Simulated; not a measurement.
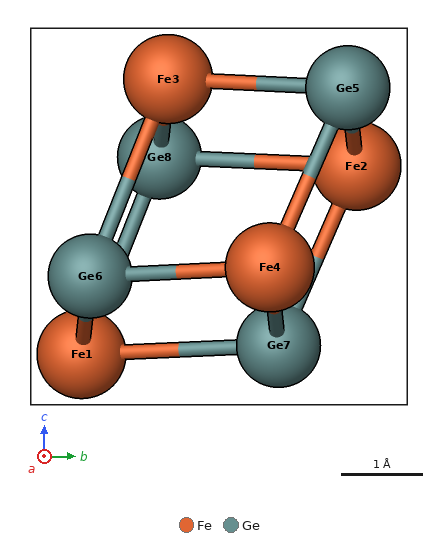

**Figure 1.** The structure as given in the input (ball-and-stick view of the cell of the calculation, along the a axis; atoms are numbered from 1 in the order of the input). An atom can appear more than once, as a periodic image.

# Geometry relaxation, with input and output: FeGe (part 1 of 2)

The run: geometry relaxation of FeGe (P2₁3, 8 atoms in the cell). Method and program: DFT PBEsol, scalar-relativistic, plane waves, PAW, spin-polarised.

The structure derives from an entry of the Crystallography Open Database. Figures and captions count atoms from 1; the log counts them from 0 in places.

The program's output
```
Engine: dft, aarch64-unknown-linux-gnu
Pseudopotentials: kind: paw
Pseudopotential: Fe, paw, valence charge 16, recommended cutoff 420 eV (normal), Fe.paw
Pseudopotential: Ge, paw, valence charge 14, recommended cutoff 420 eV (normal), Ge.paw
Functional definition: PBEsol
  exchange = pbesol_x
  correlation = pbesol_c
Crystal: 8 atoms, lattice volume = 103.096 Å³
Basis set: ecut = 420 eV, 2007 PW (Γ), exchange–correlation on 64×64×64 points (8 copies of the dense FFT grid, shifted against one another)
Bands: 76, of which v1, the nominal top of the filled ones, is band 60 counted from 1 (59 counted from 0)
Symmetry: 12 space group operations
Space group: P213 (ITA 198), of the structure as read, at distance tolerance 4.7e-5 Å
Magnetic group: BNS 198.9 (UNI 1511), of the structure as read, at distance tolerance 4.7e-5 Å
k-points: 11 of 64 (time reversal used)
Non-local potential: Fe, projectors of the file, l = 0: 3, l = 1: 2, l = 2: 3, l = 3: 1
Non-local potential: Ge, projectors of the file, l = 0: 2, l = 1: 2, l = 2: 3, l = 3: 1
PAW form: soft (Blöchl's): semilocal exchange-correlation on the pseudo side does not see the compensation charge
PAW frozen core: Fe, regenerated for the run's functional, and the local potential with it (the file was generated under x = pbe(κ = 0.804, μ = 0.2195149727645171), c = pbe(β = 0.06672455060314922))
PAW frozen core: Ge, regenerated for the run's functional, and the local potential with it (the file was generated under x = pbe(κ = 0.804, μ = 0.2195149727645171), c = pbe(β = 0.06672455060314922))
PAW one-centre angular grid: Fe, 590 points (default); XC on 64 Gauss nodes
PAW one-centre angular grid: Ge, 590 points (default); XC on 64 Gauss nodes
Initial density: superposition of atomic densities (chi_scale 0.1, normalization cell)
Starting moments: Σ|m| = 5.2 μB on 4 of 8 sites
Initial wavefunctions: pseudopotential atomic-orbital guess
Functional: x = pbesol(κ = 0.804, μ = 0.12345679012345678), c = pbesol(β = 0.046)
iter 1 solved again at ethr=2.94e-3 eV; its pass at ethr=3.10e-3 eV (dr2=3.53e0 eV) is discarded
SCF iter   1: F=—  HF=-34807.501036 eV  |F-HF|=—  |Δ(HF+E_count)|=         —  Δρ=4.22e-2 (↑3.39e-2 ↓4.22e-2)  dr2=3.55e0  dr2_m=7.49e-2  M=4.384 μB ∫|m|=5.284 μB  β_m=0.30  ethr=2.94e-3  ⟨swp⟩=1.9  Hψ=6989  notcnv=0
Mixer restart at iter 1: flushing history
preconditioner: auto → Kerker (q_TF=auto, 2.798 Å⁻¹)  [metal: Δε(μ)=0.036 eV  Ē_g=16.447 eV  σ=0.100 eV  W_gap=0.20  n_scr=32 (ndim 8)  ℏωp=34.3 eV  f_vac=0.000  D(μ)=6.51/eV (n_scr^D=80)]
spin=Collinear: Kerker preconditioning applied to the charge; magnetization (m = ρ↑ − ρ↓) channel mixes plain (no charge-response kernel on spin).
SCF iter   2: F=—  HF=-34806.883148 eV  |F-HF|=—  |Δ(HF+E_count)|=   6.18e-1  Δρ=1.89e-2 (↑1.55e-2 ↓1.89e-2)  dr2=1.10e0  dr2_m=6.32e-2  M=4.421 μB ∫|m|=5.373 μB  β_m=0.36  ethr=2.94e-3  ⟨swp⟩=2.0  Hψ=2272  notcnv=0
SCF iter   3: F=—  HF=-34808.593576 eV  |F-HF|=—  |Δ(HF+E_count)|=    1.71e0  Δρ=1.50e-2 (↑1.50e-2 ↓1.35e-2)  dr2=1.12e0  dr2_m=3.22e-2  M=4.403 μB ∫|m|=5.396 μB  β_m=0.67  ethr=9.18e-4  ⟨swp⟩=2.0  Hψ=2088  notcnv=0  defer=177
SCF iter   4: F=—  HF=-34810.912713 eV  |F-HF|=—  |Δ(HF+E_count)|=    2.32e0  Δρ=9.14e-3 (↑8.92e-3 ↓9.14e-3)  dr2=5.95e-1  dr2_m=2.77e-4  M=4.319 μB ∫|m|=5.385 μB  β_m=0.83  ethr=9.18e-4  ⟨swp⟩=2.9  Hψ=2490  notcnv=0  defer=177
SCF iter   5: F=—  HF=-34810.699310 eV  |F-HF|=—  |Δ(HF+E_count)|=   2.13e-1  Δρ=1.18e-2 (↑1.18e-2 ↓9.13e-3)  dr2=3.65e-1  dr2_m=2.06e-3  M=4.235 μB ∫|m|=5.300 μB  β_m=0.90  ethr=4.96e-4  ⟨swp⟩=2.1  Hψ=2602  notcnv=0  defer=181
SCF iter   6: F=—  HF=-34810.819171 eV  |F-HF|=—  |Δ(HF+E_count)|=   1.20e-1  Δρ=9.46e-3 (↑9.46e-3 ↓8.06e-3)  dr2=2.67e-1  dr2_m=5.33e-4  M=4.251 μB ∫|m|=5.310 μB  β_m=0.95  ethr=3.04e-4  ⟨swp⟩=2.8  Hψ=2636  notcnv=0  defer=181
SCF iter   7: F=—  HF=-34810.804820 eV  |F-HF|=—  |Δ(HF+E_count)|=         —  Δρ=2.55e-3 (↑2.55e-3 ↓1.86e-3)  dr2=1.77e-2  dr2_m=1.20e-4  M=4.265 μB ∫|m|=5.322 μB  β_m=0.95  ethr=2.23e-4  ⟨swp⟩=2.0  Hψ=2122  notcnv=0  defer=181
Mixer restart at iter 7: flushing history
SCF iter   8: F=—  HF=-34810.810697 eV  |F-HF|=—  |Δ(HF+E_count)|=   5.88e-3  Δρ=3.78e-3 (↑3.78e-3 ↓1.82e-3)  dr2=1.65e-2  dr2_m=1.04e-3  M=4.302 μB ∫|m|=5.366 μB  β_m=0.95  ethr=1.48e-5  ⟨swp⟩=2.0  Hψ=3389  notcnv=0  defer=183
SCF iter   9: F=—  HF=-34810.805073 eV  |F-HF|=—  |Δ(HF+E_count)|=   5.62e-3  Δρ=3.17e-4 (↑3.17e-4 ↓2.36e-4)  dr2=1.93e-4  dr2_m=2.74e-5  M=4.286 μB ∫|m|=5.348 μB  β_m=0.98  ethr=1.38e-5  ⟨swp⟩=2.0  Hψ=3104  notcnv=0  defer=181
SCF iter  10: F=—  HF=-34810.805140 eV  |F-HF|=—  |Δ(HF+E_count)|=   6.69e-5  Δρ=4.47e-4 (↑4.47e-4 ↓3.13e-4)  dr2=4.07e-4  dr2_m=4.52e-6  M=4.288 μB ∫|m|=5.351 μB  β_m=0.98  ethr=1.61e-7  ⟨swp⟩=2.0  Hψ=3002  notcnv=0  defer=181
SCF iter  11: F=—  HF=-34810.805129 eV  |F-HF|=—  |Δ(HF+E_count)|=   1.05e-5  Δρ=1.90e-4 (↑1.90e-4 ↓1.50e-4)  dr2=8.22e-5  dr2_m=4.13e-7  M=4.286 μB ∫|m|=5.349 μB  β_m=0.81  ethr=1.61e-7  ⟨swp⟩=2.0  Hψ=2648  notcnv=0  defer=181
SCF iter  12: F=—  HF=-34810.805106 eV  |F-HF|=—  |Δ(HF+E_count)|=   2.34e-5  Δρ=1.84e-5 (↑1.84e-5 ↓9.16e-6)  dr2=1.09e-6  dr2_m=5.12e-8  M=4.284 μB ∫|m|=5.347 μB  β_m=0.91  ethr=6.85e-8  ⟨swp⟩=2.0  Hψ=2648  notcnv=0  defer=181
SCF iter  13: F=—  HF=-34810.805106 eV  |F-HF|=—  |Δ(HF+E_count)|=   3.00e-7  Δρ=8.76e-6 (↑2.63e-6 ↓8.76e-6)  dr2=1.10e-7  dr2_m=1.31e-8  M=4.284 μB ∫|m|=5.347 μB  β_m=0.95  ethr=9.07e-10  ⟨swp⟩=2.0  Hψ=2601  notcnv=0  defer=181
SCF iter  14: F=—  HF=-34810.805106 eV  |F-HF|=—  |Δ(HF+E_count)|=   5.19e-8  Δρ=5.53e-6 (↑3.37e-6 ↓5.53e-6)  dr2=7.80e-8  dr2_m=1.17e-9  M=4.284 μB ∫|m|=5.347 μB  β_m=0.98  ethr=9.18e-11  ⟨swp⟩=1.5  Hψ=1851  notcnv=0  defer=181
SCF iter  15: F=-34810.805106 eV  HF=-34810.805106 eV  |F-HF|=1.89e-10  |Δ(HF+E_count)|=  7.57e-10  Δρ=3.84e-7 (↑1.56e-7 ↓3.84e-7)  dr2=2.55e-10  dr2_m=1.34e-11  M=4.284 μB ∫|m|=5.347 μB  ethr=6.50e-11  ⟨swp⟩=7.0  Hψ=6489  notcnv=0
SCF 1 converged in 15 iterations: F = -34810.805106 eV  dr2 = 2.55e-10
  greatest PAW one-centre occupation: 1.002 electrons in one spin orbital (limit 2), on the Fe atom at site 2 (counted from 0), in its partial waves of l = 1
relax step   1: F+E_penalty+E_count = -34810.80510575 eV  Δ(F+E_penalty+E_count) = +0.000e0 eV  max|allowed force component| = 7.692e-2 eV/Å  Δτ_max = 0.0000 Å  P = -9.923 GPa  Ω = 103.096 Å³  (15 SCF iters, dr2 threshold 1.00e-7 eV, accepted)
Crystal: 8 atoms, lattice volume = 98.147 Å³
Basis set: ecut = 420 eV, 1935 PW (Γ), exchange–correlation on 64×64×64 points (8 copies of the dense FFT grid, shifted against one another)
Initial density: handed on by an earlier stage of this run
Starting moments: Σ|m| = 5.2 μB on 4 of 8 sites; this step starts from the density that it was given
Initial wavefunctions: those handed on with the density
iter 1 solved again at ethr=2.94e-5 eV; its pass at ethr=3.10e-3 eV (dr2=3.53e-2 eV) is discarded
SCF iter   1: F=—  HF=-34810.947809 eV  |F-HF|=—  |Δ(HF+E_count)|=         —  Δρ=9.82e-3 (↑9.82e-3 ↓3.84e-3)  dr2=3.67e-2  dr2_m=3.59e-2  M=4.051 μB ∫|m|=4.977 μB  β_m=0.30  ethr=2.94e-5  ⟨swp⟩=1.5  Hψ=6816  notcnv=0
preconditioner: auto → Kerker (q_TF=auto, 2.821 Å⁻¹)  [metal: Δε(μ)=0.033 eV  Ē_g=17.231 eV  σ=0.100 eV  W_gap=0.18  n_scr=32 (ndim 8)  ℏωp=35.2 eV  f_vac=0.000  D(μ)=6.36/eV (n_scr^D=80)]
spin=Collinear: Kerker preconditioning applied to the charge; magnetization (m = ρ↑ − ρ↓) channel mixes plain (no charge-response kernel on spin).
SCF iter   2: F=—  HF=-34810.961729 eV  |F-HF|=—  |Δ(HF+E_count)|=   1.39e-2  Δρ=5.23e-3 (↑5.23e-3 ↓4.09e-3)  dr2=7.56e-3  dr2_m=1.75e-2  M=4.051 μB ∫|m|=4.975 μB  β_m=0.49  ethr=2.94e-5  ⟨swp⟩=2.0  Hψ=2122  notcnv=0
SCF iter   3: F=—  HF=-34810.993002 eV  |F-HF|=—  |Δ(HF+E_count)|=   3.13e-2  Δρ=2.38e-3 (↑2.38e-3 ↓1.91e-3)  dr2=2.89e-3  dr2_m=3.56e-3  M=4.036 μB ∫|m|=4.943 μB  β_m=0.62  ethr=6.30e-6  ⟨swp⟩=2.0  Hψ=2173  notcnv=0
SCF iter   4: F=—  HF=-34810.996818 eV  |F-HF|=—  |Δ(HF+E_count)|=   3.82e-3  Δρ=5.67e-4 (↑5.25e-4 ↓5.67e-4)  dr2=1.78e-3  dr2_m=4.41e-6  M=4.027 μB ∫|m|=4.922 μB  β_m=0.74  ethr=2.41e-6  ⟨swp⟩=2.0  Hψ=2129  notcnv=0
SCF iter   5: F=—  HF=-34810.996321 eV  |F-HF|=—  |Δ(HF+E_count)|=   4.97e-4  Δρ=3.55e-4 (↑2.77e-4 ↓3.55e-4)  dr2=2.30e-4  dr2_m=1.97e-6  M=4.026 μB ∫|m|=4.918 μB  β_m=0.87  ethr=1.49e-6  ⟨swp⟩=2.0  Hψ=2150  notcnv=0
SCF iter   6: F=—  HF=-34810.996479 eV  |F-HF|=—  |Δ(HF+E_count)|=   1.57e-4  Δρ=2.37e-4 (↑2.15e-4 ↓2.37e-4)  dr2=1.33e-4  dr2_m=1.79e-7  M=4.027 μB ∫|m|=4.920 μB  β_m=0.85  ethr=1.92e-7  ⟨swp⟩=2.0  Hψ=2609  notcnv=0
SCF iter   7: F=—  HF=-34810.996489 eV  |F-HF|=—  |Δ(HF+E_count)|=   1.01e-5  Δρ=2.13e-5 (↑2.13e-5 ↓2.02e-5)  dr2=1.46e-6  dr2_m=1.15e-8  M=4.028 μB ∫|m|=4.922 μB  β_m=0.93  ethr=1.11e-7  ⟨swp⟩=3.0  Hψ=3129  notcnv=0
SCF iter   8: F=—  HF=-34810.996489 eV  |F-HF|=—  |Δ(HF+E_count)|=   2.19e-7  Δρ=1.14e-5 (↑5.75e-6 ↓1.14e-5)  dr2=2.15e-7  dr2_m=1.93e-8  M=4.028 μB ∫|m|=4.923 μB  β_m=0.96  ethr=1.22e-9  ⟨swp⟩=2.5  Hψ=2900  notcnv=0
SCF iter   9: F=-34810.996489 eV  HF=-34810.996489 eV  |F-HF|=1.78e-8  |Δ(HF+E_count)|=   5.37e-8  Δρ=2.90e-6 (↑2.19e-6 ↓2.90e-6)  dr2=2.25e-8  dr2_m=1.63e-10  M=4.029 μB ∫|m|=4.923 μB  ethr=1.79e-10  ⟨swp⟩=1.9  Hψ=4671  notcnv=0
SCF 2 converged in 9 iterations: F = -34810.996489 eV  dr2 = 2.25e-8
  greatest PAW one-centre occupation: 1.002 electrons in one spin orbital (limit 2), on the Fe atom at site 3 (counted from 0), in its partial waves of l = 1
relax step   2: F+E_penalty+E_count = -34810.99648895 eV  Δ(F+E_penalty+E_count) = -1.914e-1 eV  max|allowed force component| = 3.657e-2 eV/Å  Δτ_max = 0.0109 Å  P = -2.190 GPa  Ω = 98.147 Å³  energy of the carried Pulay correction = +1.943e-3 eV  (9 SCF iters, dr2 threshold 8.00e-7 eV, accepted)
Crystal: 8 atoms, lattice volume = 96.877 Å³
Basis set: ecut = 420 eV, 1863 PW (Γ), exchange–correlation on 64×64×64 points (8 copies of the dense FFT grid, shifted against one another)
iter 1 solved again at ethr=6.69e-6 eV; its pass at ethr=3.10e-3 eV (dr2=8.03e-3 eV) is discarded
SCF iter   1: F=—  HF=-34811.005190 eV  |F-HF|=—  |Δ(HF+E_count)|=         —  Δρ=2.54e-3 (↑2.54e-3 ↓8.78e-4)  dr2=7.85e-3  dr2_m=7.46e-4  M=4.001 μB ∫|m|=4.868 μB  β_m=0.65  ethr=6.69e-6  ⟨swp⟩=1.0  Hψ=6634  notcnv=0
preconditioner: auto → Kerker (q_TF=auto, 2.526 Å⁻¹)  [metal: Δε(μ)=0.022 eV  Ē_g=17.294 eV  σ=0.100 eV  W_gap=0.12  n_scr=26 (ndim 8)  ℏωp=35.4 eV  f_vac=0.000  D(μ)=6.24/eV (n_scr^D=80)]
spin=Collinear: Kerker preconditioning applied to the charge; magnetization (m = ρ↑ − ρ↓) channel mixes plain (no charge-response kernel on spin).
SCF iter   2: F=—  HF=-34811.001810 eV  |F-HF|=—  |Δ(HF+E_count)|=   3.38e-3  Δρ=1.03e-3 (↑9.71e-4 ↓1.03e-3)  dr2=2.00e-3  dr2_m=6.32e-6  M=4.009 μB ∫|m|=4.878 μB  β_m=0.37  ethr=6.54e-6  ⟨swp⟩=2.0  Hψ=3135  notcnv=0
SCF iter   3: F=—  HF=-34811.002369 eV  |F-HF|=—  |Δ(HF+E_count)|=   5.59e-4  Δρ=4.47e-4 (↑3.05e-4 ↓4.47e-4)  dr2=1.25e-4  dr2_m=8.04e-5  M=4.003 μB ∫|m|=4.870 μB  β_m=0.69  ethr=1.66e-6  ⟨swp⟩=2.0  Hψ=2912  notcnv=0
SCF iter   4: F=—  HF=-34811.004172 eV  |F-HF|=—  |Δ(HF+E_count)|=   1.80e-3  Δρ=4.55e-4 (↑2.06e-4 ↓4.55e-4)  dr2=5.11e-4  dr2_m=1.52e-5  M=3.998 μB ∫|m|=4.862 μB  β_m=0.69  ethr=1.04e-7  ⟨swp⟩=2.0  Hψ=2968  notcnv=0
SCF iter   5: F=—  HF=-34811.004777 eV  |F-HF|=—  |Δ(HF+E_count)|=   6.05e-4  Δρ=2.90e-4 (↑2.90e-4 ↓1.28e-4)  dr2=6.36e-5  dr2_m=1.01e-5  M=3.988 μB ∫|m|=4.846 μB  β_m=0.84  ethr=1.04e-7  ⟨swp⟩=3.0  Hψ=3234  notcnv=0
SCF iter   6: F=—  HF=-34811.004797 eV  |F-HF|=—  |Δ(HF+E_count)|=   2.00e-5  Δρ=1.49e-4 (↑1.49e-4 ↓1.38e-4)  dr2=4.38e-5  dr2_m=4.10e-8  M=3.988 μB ∫|m|=4.846 μB  β_m=0.75  ethr=5.30e-8  ⟨swp⟩=2.0  Hψ=2646  notcnv=0
SCF iter   7: F=—  HF=-34811.004820 eV  |F-HF|=—  |Δ(HF+E_count)|=   2.30e-5  Δρ=4.46e-5 (↑2.34e-5 ↓4.46e-5)  dr2=2.48e-6  dr2_m=1.27e-7  M=3.989 μB ∫|m|=4.847 μB  β_m=0.71  ethr=3.65e-8  ⟨swp⟩=2.0  Hψ=2722  notcnv=0
SCF iter   8: F=—  HF=-34811.004826 eV  |F-HF|=—  |Δ(HF+E_count)|=   5.82e-6  Δρ=9.61e-6 (↑9.61e-6 ↓5.53e-6)  dr2=2.26e-7  dr2_m=7.94e-9  M=3.990 μB ∫|m|=4.849 μB  β_m=0.86  ethr=2.07e-9  ⟨swp⟩=2.0  Hψ=3013  notcnv=0
SCF iter   9: F=-34811.004826 eV  HF=-34811.004826 eV  |F-HF|=2.56e-7  |Δ(HF+E_count)|=   2.92e-8  Δρ=1.09e-5 (↑6.84e-6 ↓1.09e-5)  dr2=2.78e-7  dr2_m=4.08e-9  M=3.990 μB ∫|m|=4.849 μB  ethr=1.88e-10  ⟨swp⟩=2.0  Hψ=4544  notcnv=0
SCF 3 converged in 9 iterations: F = -34811.004826 eV  dr2 = 2.78e-7
  greatest PAW one-centre occupation: 1.002 electrons in one spin orbital (limit 2), on the Fe atom at site 0 (counted from 0), in its partial waves of l = 1
relax step   3: F+E_penalty+E_count = -34811.00482593 eV  Δ(F+E_penalty+E_count) = -8.337e-3 eV  max|allowed force component| = 8.335e-3 eV/Å  Δτ_max = 0.0026 Å  P = +0.313 GPa  Ω = 96.877 Å³  energy of the carried Pulay correction = +2.458e-3 eV  (9 SCF iters, dr2 threshold 8.00e-7 eV, accepted)
Initial wavefunctions: pseudopotential atomic-orbital guess (no wavefunctions were taken with the density)
iter 1 solved again at ethr=4.06e-8 eV; its pass at ethr=3.10e-3 eV (dr2=4.88e-5 eV) is discarded
SCF iter   1: F=—  HF=-34811.002507 eV  |F-HF|=—  |Δ(HF+E_count)|=         —  Δρ=3.94e-5 (↑3.47e-5 ↓3.94e-5)  dr2=7.67e-7  dr2_m=3.13e-8  M=3.990 μB ∫|m|=4.849 μB  β_m=0.65  ethr=4.06e-8  ⟨swp⟩=3.1  Hψ=9843  notcnv=0
preconditioner: auto → Kerker (q_TF=auto, 2.526 Å⁻¹)  [metal: Δε(μ)=0.024 eV  Ē_g=17.298 eV  σ=0.100 eV  W_gap=0.14  n_scr=26 (ndim 8)  ℏωp=35.4 eV  f_vac=0.000  D(μ)=6.23/eV (n_scr^D=80)]
spin=Collinear: Kerker preconditioning applied to the charge; magnetization (m = ρ↑ − ρ↓) channel mixes plain (no charge-response kernel on spin).
SCF iter   2: F=—  HF=-34811.002514 eV  |F-HF|=—  |Δ(HF+E_count)|=   7.16e-6  Δρ=2.67e-5 (↑2.67e-5 ↓2.44e-5)  dr2=1.18e-6  dr2_m=1.69e-8  M=3.990 μB ∫|m|=4.848 μB  β_m=0.48  ethr=6.39e-10  ⟨swp⟩=2.0  Hψ=3012  notcnv=0
SCF iter   3: F=—  HF=-34811.002514 eV  |F-HF|=—  |Δ(HF+E_count)|=   2.00e-7  Δρ=1.25e-5 (↑1.16e-5 ↓1.25e-5)  dr2=1.97e-7  dr2_m=1.97e-9  M=3.990 μB ∫|m|=4.849 μB  β_m=0.62  ethr=6.39e-10  ⟨swp⟩=2.0  Hψ=2646  notcnv=0
SCF iter   4: F=—  HF=-34811.002514 eV  |F-HF|=—  |Δ(HF+E_count)|=   1.79e-8  Δρ=5.29e-6 (↑5.29e-6 ↓5.02e-6)  dr2=5.09e-8  dr2_m=6.75e-10  M=3.990 μB ∫|m|=4.849 μB  β_m=0.57  ethr=1.64e-10  ⟨swp⟩=2.4  Hψ=2622  notcnv=0
SCF iter   5: F=—  HF=-34811.002514 eV  |F-HF|=—  |Δ(HF+E_count)|=   1.01e-8  Δρ=1.32e-6 (↑1.29e-6 ↓1.32e-6)  dr2=3.28e-9  dr2_m=2.11e-11  M=3.990 μB ∫|m|=4.849 μB  β_m=0.72  ethr=4.24e-11  ⟨swp⟩=2.9  Hψ=2841  notcnv=0
SCF iter   6: F=-34811.002514 eV  HF=-34811.002514 eV  |F-HF|=1.70e-9  |Δ(HF+E_count)|=  3.35e-10  Δρ=7.65e-7 (↑5.58e-7 ↓7.65e-7)  dr2=1.87e-9  dr2_m=1.21e-11  M=3.990 μB ∫|m|=4.849 μB  ethr=2.73e-12  ⟨swp⟩=1.3  Hψ=4402  notcnv=0
SCF 4 converged in 6 iterations: F = -34811.002514 eV  dr2 = 1.87e-9
relax step   4: F+E_penalty+E_count = -34811.00251392 eV  Δ(F+E_penalty+E_count) = +2.312e-3 eV  max|allowed force component| = 8.328e-3 eV/Å  Δτ_max = 0.0000 Å  P = +0.317 GPa  Ω = 96.877 Å³  stress off target by 3.17e-1 GPa  SCF on the basis re-selected at this cell (its energy is not comparable with the rows above)  (6 SCF iters)
```

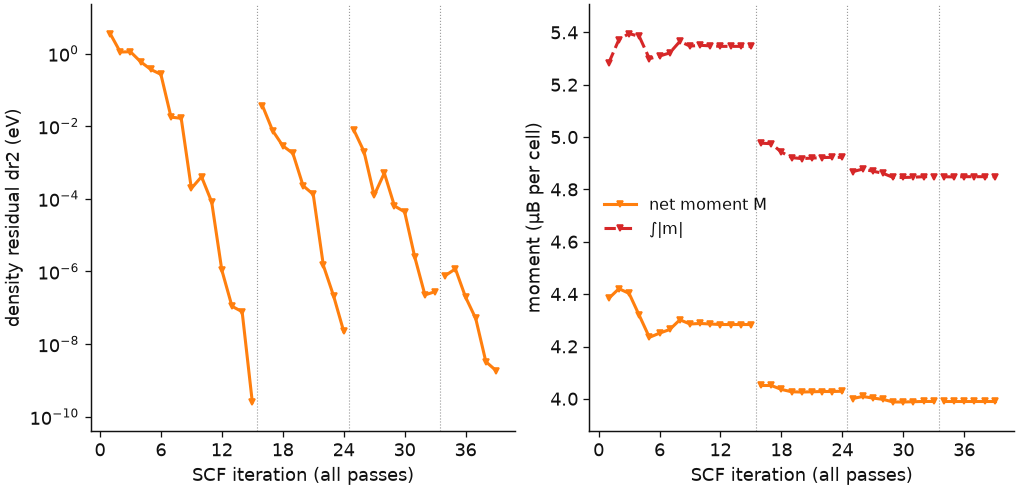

**Figure 2.** Convergence of the self-consistent field: density residual dr2 and magnetic moment against the SCF iteration. The dotted lines part the SCF passes of the relaxation: geometry steps, rejected trials and re-solves on a re-selected basis. The passes take 15, 9, 9 and 6 iterations. The net moment goes from 4.4 to 4.0 μB per cell.

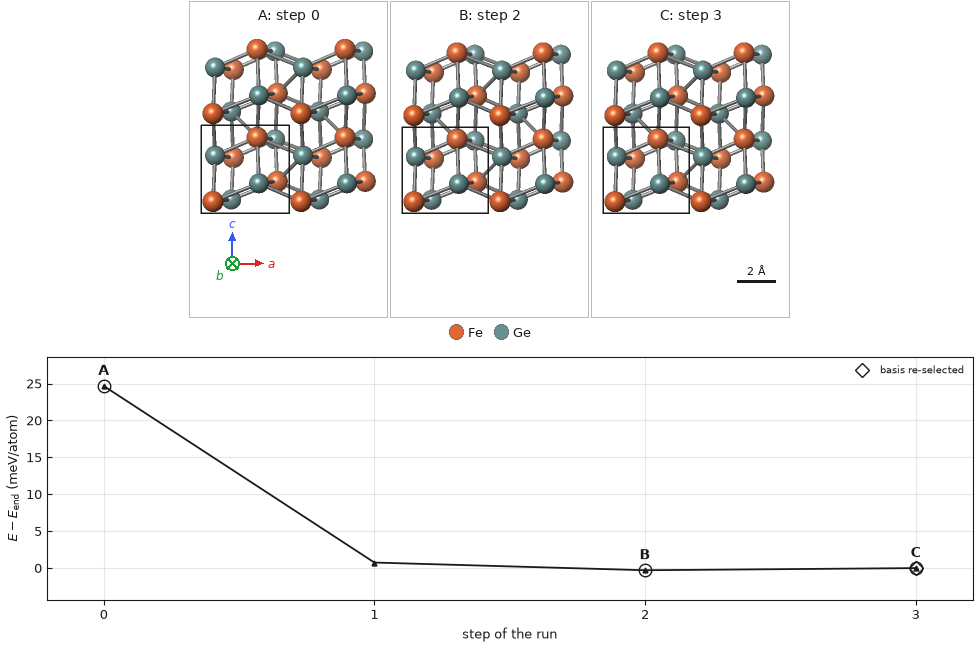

**Figure 3.** Frames of the relaxation (ball-and-stick view of the cell of the calculation, repeated 2 × 1 × 2, along the b axis) above the curves, on which the letters mark them (the first geometry is step 0 here and step 1 in the log).

A run of the PBEsol cell relaxation behind this (8 atoms in its input) took 42 s of wall time on 2 threads of Arm Neoverse V2, with a peak memory of 0.48 GiB. Launch command: `dft run input.yaml --threads 2 --pin off --max-ram 5120MiB --backend cpu --events-out ev --progress --plain --runs-dir out`. The host was shared, and the program was a development build.
